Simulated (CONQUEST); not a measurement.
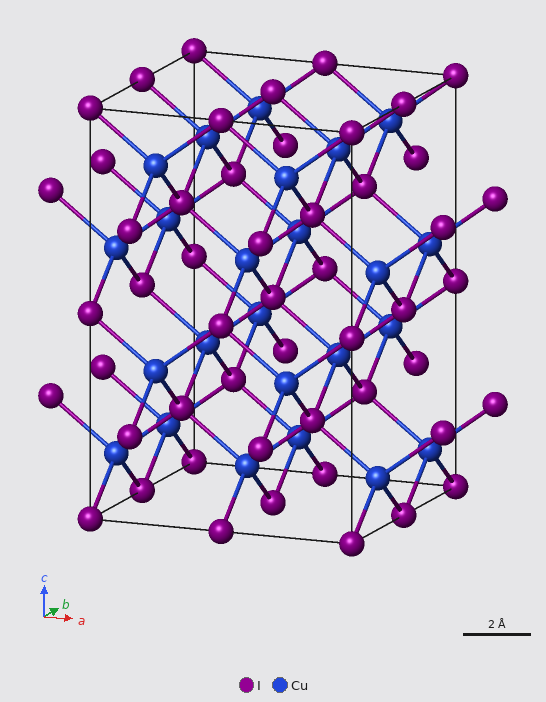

Figure 1. The input geometry (ball-and-stick view of the cell of the calculation, seen slightly off an axis; bonded neighbours outside the cell are drawn too). Near neighbours in the crystal (not all of them lie inside the picture): I has 4 Cu at 2.59 to 2.67 Å; Cu has 4 I at 2.59 to 2.67 Å.

# Polarisation calculation of CuI

System: CuI (32 atoms in the cell).
Method: Kohn-Sham DFT of a periodic cell, OLYP, PseudoDojo NC PBE, no spin polarisation (CONQUEST 1.3).

The structure derives from an entry of the Crystallography Open Database. It belongs to a series of runs on one base structure; here: edges of the box strained at random at fixed volume.

## Input file
```
IO.Title CuI
IO.Coordinates coords.dat
IO.FractionalAtomicCoords T
IO.Iprint 2
IO.Iprint_init 1
General.NumberOfSpecies 2
General.PseudopotentialType hamann
General.FunctionalType -110131
General.DifferentFunctional T
AtomMove.TypeOfRun static
AtomMove.FullStress T
Grid.GridCutoff 150
DM.SolutionMethod diagon
Diag.MPMesh T
Diag.GammaCentred T
Diag.MPMeshX 1
Diag.MPMeshY 1
Diag.MPMeshZ 1
Diag.kT 0.00183747
minE.SCTolerance 1e-6
SC.MaxIters 100
IO.AtomChargeOutput T
SC.KerkerPreCondition T
SC.KerkerFactor 0.3
SC.LinearMixingFactor 0.3
General.CalcPol T
General.PolDir 0
%block ChemicalSpeciesLabel
1 126.900 I
2 63.550 Cu
%endblock
```

Launch command:
```bash
Conquest
```

## Output
```
Simulation cell dimensions:    16.1608 a0 x    15.4522 a0 x    24.0917 a0

      Atomic coordinates (a0)
         Atom         X         Y         Z  Species
            1    0.0000    0.0000    0.0000        1
            2    0.0000    0.0000   12.0458        1
            3    0.0000    7.7261    0.0000        1
            4    0.0000    7.7261   12.0458        1
            5    4.0402    3.8631    6.0229        1
            6    4.0402    3.8631   18.0687        1
            7    4.0402   11.5892    6.0229        1
            8    4.0402   11.5892   18.0687        1
            9    8.0804    0.0000    0.0000        1
           10    8.0804    0.0000   12.0458        1
           11    8.0804    7.7261    0.0000        1
           12    8.0804    7.7261   12.0458        1
           13   12.1206    3.8631    6.0229        1
           14   12.1206    3.8631   18.0687        1
           15   12.1206   11.5892    6.0229        1
           16   12.1206   11.5892   18.0687        1
           17    0.0000    3.8631    3.0115        2
           18    0.0000    3.8631   15.0573        2
           19    0.0000   11.5892    3.0115        2
           20    0.0000   11.5892   15.0573        2
           21    4.0402    0.0000    9.0344        2
           22    4.0402    0.0000   21.0802        2
           23    4.0402    7.7261    9.0344        2
           24    4.0402    7.7261   21.0802        2
           25    8.0804    3.8631    3.0115        2
           26    8.0804    3.8631   15.0573        2
           27    8.0804   11.5892    3.0115        2
           28    8.0804   11.5892   15.0573        2
           29   12.1206    0.0000    9.0344        2
           30   12.1206    0.0000   21.0802        2
           31   12.1206    7.7261    9.0344        2
           32   12.1206    7.7261   21.0802        2

         Monkhorst-Pack mesh:   1 x   1 x   1 gamma-centred
        This calculation includes non-local pseudopotentials,
         with a maximum core radius of      7.11619042

    Job title: CuI
    Job to be run: static calculation

    Ground state search:
      Support functions represented with PAO basis
      1:1 PAO to SF mapping
      Non-spin-polarised electrons
      Solving for the K matrix using diagonalisation
      Using Fermi-Dirac smearing

    Integration grid size:     96 x   96 x  144

    Integration grid spacing:  0.168 a0 x 0.161 a0 x 0.167 a0

    Number of species:  2
    --------------------------------------------------------
    |   #  mass (au)  Charge (e)  SF Rad (a0)  NSF  Label  |
    --------------------------------------------------------
    |   1    126.900       7.000        6.734    9  I      |
    |   2     63.550      19.000        7.407   13  Cu     |
    --------------------------------------------------------
          SCF tolerance:                 0.00000100
          SCF iterations:               100

    LibXC version:  6. 2. 2
    Using the GGA functional Handy & Cohen OPTX 01
    Using the GGA functional Lee, Yang & Parr

           radial cut-off to be used is taken to be max PAO cut-off radius for this species:    6.503269

           greatest ang. mom. for making density from PAOs:  2

           radial cut-off to be used is taken to be max PAO cut-off radius for this species:    7.116190

           greatest ang. mom. for making density from PAOs:  2
    Minimum blocs/proc is    20736. Maximum blocs/proc is    20736
    set_atom_dens: In set_atomic_density, electrons :     416.000000000000
 matrix_size & matrix_size_padH =          352         352

    Screened ion int: energy:   -2778.581871165049 Ha

    new_SC_potl: Starting.  Tolerance:  0.10000E-05

    PulayMixSC: Starting Pulay mixing, A_up =  0.300 A_dn =  0.300
    PulayMixSC: Spin non-polarised calculation.
    PulayMixSC: with Kerker preconditioning, q0 =  0.300
          Harris-Foulkes Energy            :     -3246.764683419135508 Ha
          (TS=0 as O(N) or entropic contribution is negligible)
          DFT Total Energy                 :     -3246.581995900671700 Ha
          Total number of electrons        :       416.000000000127272
    PulayMixSC: Pulay iteration     1 residual:              0.49053E-03
          Harris-Foulkes Energy            :     -3246.734256497878960 Ha
          (TS=0 as O(N) or entropic contribution is negligible)
          DFT Total Energy                 :     -3246.626953063182555 Ha
          Total number of electrons        :       416.000124191118459
    PulayMixSC: Pulay iteration     2 residual:              0.36208E-03
          Harris-Foulkes Energy            :     -3246.692712825853050 Ha
          (TS=0 as O(N) or entropic contribution is negligible)
          DFT Total Energy                 :     -3246.683091192740903 Ha
          Total number of electrons        :       416.000414529679858
    PulayMixSC: Pulay iteration     3 residual:              0.12956E-03
          Harris-Foulkes Energy            :     -3246.687742478033215 Ha
          (TS=0 as O(N) or entropic contribution is negligible)
          DFT Total Energy                 :     -3246.688342875071612 Ha
          Total number of electrons        :       416.000461076991030
    PulayMixSC: Pulay iteration     4 residual:              0.69599E-04
          Harris-Foulkes Energy            :     -3246.687751920046139 Ha
          (TS=0 as O(N) or entropic contribution is negligible)
          DFT Total Energy                 :     -3246.688418046446259 Ha
          Total number of electrons        :       416.000388451808192
    PulayMixSC: Pulay iteration     5 residual:              0.29347E-04
          Harris-Foulkes Energy            :     -3246.688057405270229 Ha
          (TS=0 as O(N) or entropic contribution is negligible)
          DFT Total Energy                 :     -3246.688539668848534 Ha
          Total number of electrons        :       416.000399743464811
    PulayMixSC: Pulay iteration     6 residual:              0.12559E-04
          Harris-Foulkes Energy            :     -3246.688125937137102 Ha
          (TS=0 as O(N) or entropic contribution is negligible)
          DFT Total Energy                 :     -3246.688551679277225 Ha
          Total number of electrons        :       416.000401862364924
    PulayMixSC: Pulay iteration     7 residual:              0.10979E-04
          Harris-Foulkes Energy            :     -3246.688485013745776 Ha
          (TS=0 as O(N) or entropic contribution is negligible)
          DFT Total Energy                 :     -3246.688571186386525 Ha
          Total number of electrons        :       416.000401610215363
    PulayMixSC: Pulay iteration     8 residual:              0.42912E-05
          Harris-Foulkes Energy            :     -3246.688518632238811 Ha
          (TS=0 as O(N) or entropic contribution is negligible)
          DFT Total Energy                 :     -3246.688572449759704 Ha
          Total number of electrons        :       416.000401970208145
    PulayMixSC: Pulay iteration     9 residual:              0.36403E-05
          Harris-Foulkes Energy            :     -3246.688556491612417 Ha
          (TS=0 as O(N) or entropic contribution is negligible)
          DFT Total Energy                 :     -3246.688573464633919 Ha
          Total number of electrons        :       416.000402781142554
    PulayMixSC: Pulay iteration    10 residual:              0.27623E-05
          Harris-Foulkes Energy            :     -3246.688573347395049 Ha
          (TS=0 as O(N) or entropic contribution is negligible)
          DFT Total Energy                 :     -3246.688574246298231 Ha
          Total number of electrons        :       416.000402566435412
    PulayMixSC: Pulay iteration    11 residual:              0.82264E-06
    PulayMixSC: Reached SCF tolerance of  0.82264E-06 after     11 iterations
      | Number of electrons      =       416.000403
      |* band energy as 2Tr[K.H] =      -485.177227228398465 Ha
      |  screened ion-ion energy =     -2778.581871165048597 Ha
      |  Ha correction           =        15.125261187480167 Ha
      |  XC correction           =         1.945175354288532 Ha
      |* Harris-Foulkes energy   =     -3246.688573347395049 Ha
      |* DFT total energy        =     -3246.688574246298231 Ha
      |  estimated accuracy      =         0.000000898903181 Ha

      ========================================================

                    Bulk Polarization
                    ==================

    Direction:  1
    Total polarisation:       -0.418144508335E-17 e / Bohr^2
    Quantum of polarisation:   0.268622882046E-02 e / Bohr^2
    Total polarisation:       -0.239240403153E-15 C / m^2
    Direction:  2
    Total polarisation:        0.803391326727E-17 e / Bohr^2
    Quantum of polarisation:   0.256845009919E-02 e / Bohr^2
    Total polarisation:        0.459658469893E-15 C / m^2
    Direction:  3
    Total polarisation:       -0.305194391160E-03 e / Bohr^2
    Quantum of polarisation:   0.400449065842E-02 e / Bohr^2
    Total polarisation:       -0.174616257599E-01 C / m^2

    force: Forces on atoms (Ha/a0)
    force:  Atom   X              Y              Z
    force:     1   0.0000000000  -0.0000000000  -0.0051889743
    force:     2  -0.0000000000   0.0000000000  -0.0051889743
    force:     3  -0.0000000000   0.0000000000  -0.0051889743
    force:     4  -0.0000000000   0.0000000000  -0.0051889743
    force:     5  -0.0000000000  -0.0000000000  -0.0051889743
    force:     6  -0.0000000000  -0.0000000000  -0.0051889743
    force:     7  -0.0000000000   0.0000000000  -0.0051889743
    force:     8  -0.0000000000   0.0000000000  -0.0051889743
    force:     9   0.0000000000  -0.0000000000  -0.0051889743
    force:    10   0.0000000000   0.0000000000  -0.0051889743
    force:    11   0.0000000000  -0.0000000000  -0.0051889743
    force:    12   0.0000000000   0.0000000000  -0.0051889743
    force:    13  -0.0000000000   0.0000000000  -0.0051889743
    force:    14  -0.0000000000   0.0000000000  -0.0051889743
    force:    15  -0.0000000000   0.0000000000  -0.0051889743
    force:    16  -0.0000000000   0.0000000000  -0.0051889743
    force:    17   0.0000000000  -0.0000000000   0.0047049231
    force:    18   0.0000000000   0.0000000000   0.0047049231
    force:    19   0.0000000000  -0.0000000000   0.0047049231
    force:    20  -0.0000000000  -0.0000000000   0.0047049231
    force:    21   0.0000000000   0.0000000000   0.0047049231
    force:    22   0.0000000000  -0.0000000000   0.0047049231
    force:    23   0.0000000000   0.0000000000   0.0047049231
    force:    24   0.0000000000   0.0000000000   0.0047049231
    force:    25  -0.0000000000   0.0000000000   0.0047049231
    force:    26  -0.0000000000  -0.0000000000   0.0047049231
    force:    27  -0.0000000000  -0.0000000000   0.0047049231
    force:    28  -0.0000000000  -0.0000000000   0.0047049231
    force:    29   0.0000000000   0.0000000000   0.0047049231
    force:    30   0.0000000000   0.0000000000   0.0047049231
    force:    31   0.0000000000   0.0000000000   0.0047049231
    force:    32   0.0000000000   0.0000000000   0.0047049231

    force: Maximum force :        0.00518897(Ha/a0) on atom         3 in z direction
    force: Force Residual:        0.00495287 Ha/a0
    force: Total stress:         -6.01498965     0.00000000     0.00000000 GPa
                            -0.00000000   -10.56904885     0.00000000
                            -0.00000000     0.00000000    -4.77597527
    force: Average pressure:      7.12000459 GPa

    force: Finished force
    get_E_and_F: Change in energy during last step of electronic optimisation: -0.16856E-04

    BIBLIOGRAPHY: Please consider citing the following references in the conquest.bib file

    CONQUEST:         Bowler2002pt, Miyazaki2004, Nakata2020
    Basis:            Bowler2019
    DM:               Bowler:2006xr
    Pseudopotentials: Hamann2013, Bowler2019
    XC references from LibXC:
      C. Lee, W. Yang, and R. G. Parr.,  Phys. Rev. B 37, 785 (1988)

    Warnings written to file Conquest_warnings; please check
```

## File coords.dat
```
   16.1607790808     0.0000000000     0.0000000000
    0.0000000000    15.4522035937     0.0000000000
    0.0000000000     0.0000000000    24.0916516005
32
  0.0000000000   0.0000000000   0.0000000000 1 T T T
  0.0000000000   0.0000000000   0.5000000000 1 T T T
  0.0000000000   0.5000000000   0.0000000000 1 T T T
  0.0000000000   0.5000000000   0.5000000000 1 T T T
  0.2500000000   0.2500000000   0.2500000000 1 T T T
  0.2500000000   0.2500000000   0.7500000000 1 T T T
  0.2500000000   0.7500000000   0.2500000000 1 T T T
  0.2500000000   0.7500000000   0.7500000000 1 T T T
  0.5000000000   0.0000000000   0.0000000000 1 T T T
  0.5000000000   0.0000000000   0.5000000000 1 T T T
  0.5000000000   0.5000000000   0.0000000000 1 T T T
  0.5000000000   0.5000000000   0.5000000000 1 T T T
  0.7500000000   0.2500000000   0.2500000000 1 T T T
  0.7500000000   0.2500000000   0.7500000000 1 T T T
  0.7500000000   0.7500000000   0.2500000000 1 T T T
  0.7500000000   0.7500000000   0.7500000000 1 T T T
  0.0000000000   0.2500000000   0.1250000000 2 T T T
  0.0000000000   0.2500000000   0.6250000000 2 T T T
  0.0000000000   0.7500000000   0.1250000000 2 T T T
  0.0000000000   0.7500000000   0.6250000000 2 T T T
  0.2500000000   0.0000000000   0.3750000000 2 T T T
  0.2500000000   0.0000000000   0.8750000000 2 T T T
  0.2500000000   0.5000000000   0.3750000000 2 T T T
  0.2500000000   0.5000000000   0.8750000000 2 T T T
  0.5000000000   0.2500000000   0.1250000000 2 T T T
  0.5000000000   0.2500000000   0.6250000000 2 T T T
  0.5000000000   0.7500000000   0.1250000000 2 T T T
  0.5000000000   0.7500000000   0.6250000000 2 T T T
  0.7500000000   0.0000000000   0.3750000000 2 T T T
  0.7500000000   0.0000000000   0.8750000000 2 T T T
  0.7500000000   0.5000000000   0.3750000000 2 T T T
  0.7500000000   0.5000000000   0.8750000000 2 T T T
```

## Summary

| quantity | value |
| --- | --- |
| outcome | converged |
| space group (tolerance 0.01 Å) | Imm2 (44) |
| electrons treated | 416 |
| free energy | −88346.8968 eV |
| Fermi energy of the self-consistent step | −2.711 eV |
| gap on the k-point mesh | 2.25 eV |
| pressure | 7.12 GPa |
| largest force (length of the vector) | 0.267 eV/Å |
| hardware | 1 thread of Intel Xeon (Sapphire Rapids), 16 GiB of memory available, shared host |
| wall time | 3 min |
| peak memory | 4.4 GiB |

## Notes

Settings chosen away from the usual ones: edges of the box strained at random at fixed volume. The settings depart from the standard set-up of this series, which can bear on the numbers. Further notes kept with the run: read_and_write: Functional in input file differs to pseudopotential but proceeding: -110131 101. Points of doubt noted for this run: potential of other functional; small atomic basis.
